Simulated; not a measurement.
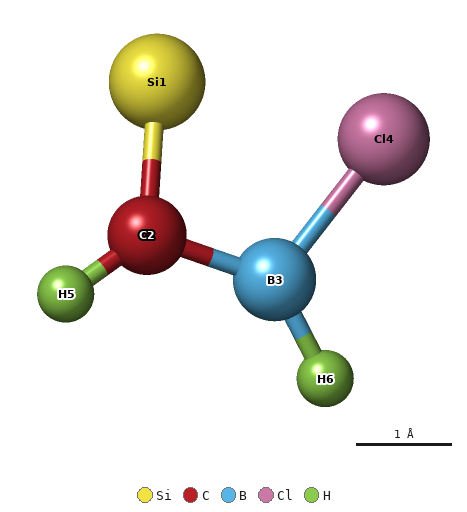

*The input geometry (ball-and-stick view, seen at a tilt; atoms are numbered from 1 in the order of the input).*

Bond lengths as drawn: B–C 1.46 Å, B–Cl 1.90 Å, B–H 1.19 Å, C–H 1.08 Å and C–Si 1.75 Å.

## CH$_{2}$BClSi: single-point calculation

CH$_{2}$BClSi, computed with RKS B3LYP-D4/def2-TZVPP.

The geometry is a minimum found at another level. The geometry comes from this level: PBE0-D4/def2-TZVP.

**Input file**
```yaml
crystal:
  periodic: [false, false, false]
  atoms:
    - {symbol: Si, position_ang: [-1.422233, -0.386383, -1.022927]}
    - {symbol: C, position_ang: [-0.240214, 0.752648, -0.414179]}
    - {symbol: B, position_ang: [0.510900, -0.160966, 0.449308]}
    - {symbol: Cl, position_ang: [0.227070, -1.956831, -0.090704]}
    - {symbol: H, position_ang: [-0.261636, 1.832450, -0.346306]}
    - {symbol: H, position_ang: [1.186113, -0.080917, 1.424798]}
basis:
  gaussian: {orbitals: def2-TZVPP}
hamiltonian: {xc: {name: B3LYP}, dispersion: d4}
```

Run on 2 threads of Arm Neoverse V2, 23 GiB of memory available, shared host.

Command:
```bash
dft run in.yaml --threads 2 --pin off --events-out ev --progress --plain --max-ram 4352MiB
```

**What the program printed**
```
Functional definition: B3LYP
  name "B3LYP"
  cite "Stephens, Devlin, Chabalowski & Frisch, J. Phys. Chem. 98, 11623 (1994) doi:10.1021/j100096a001"
  cite "Becke, Phys. Rev. A 38, 3098 (1988) doi:10.1103/PhysRevA.38.3098"
  cite "Lee, Yang & Parr, Phys. Rev. B 37, 785 (1988) doi:10.1103/PhysRevB.37.785"
  cite "Vosko, Wilk & Nusair, Can. J. Phys. 58, 1200 (1980) doi:10.1139/p80-159"
  parameter a0 = 0.2
  parameter ax = 0.72
  parameter ac = 0.81
  exchange = (1 - a0 - ax)*slater_x + ax*b88_x + a0*exact_x
  correlation = (1 - ac)*vwn_rpa_c + ac*lyp_c
1071 factors; their error is unknown
mean field evaluation 1: about -22135.2848 eV, gradient 7.1e1 eV
mean field evaluation 2: about -22068.7073 eV, gradient 1.4e2 eV
mean field evaluation 4: about -22146.7662 eV, gradient 1.7e1 eV
mean field evaluation 8: about -22147.6011 eV, gradient 7.1e-2 eV
mean field evaluation 16: about -22147.6330 eV, gradient 6.4e-5 eV
mean field -22147.63302356 eV, -813.9105014110 hartree, gradient 6.4e-5 eV, S^2 0.000000; 0 other end points of the search recorded, 0 dependent functions left out
reference -22147.63326020 eV, -813.9105101073 hartree; 22, 22 occupied and 152, 152 virtual orbitals, 1071 factors
Total energy: -22147.91712564 eV, -813.9209419700 hartree
```

**Results in brief**

- outcome: converged
- total energy: −22147.9171 eV
- mean-field energy: −22147.6333 eV
- dispersion energy: −0.2839 eV
- SCF solution under orbital rotations: stable
- wall time: 2.4 s (CPU time 4.3 s)
- peak memory: 0.38 GiB
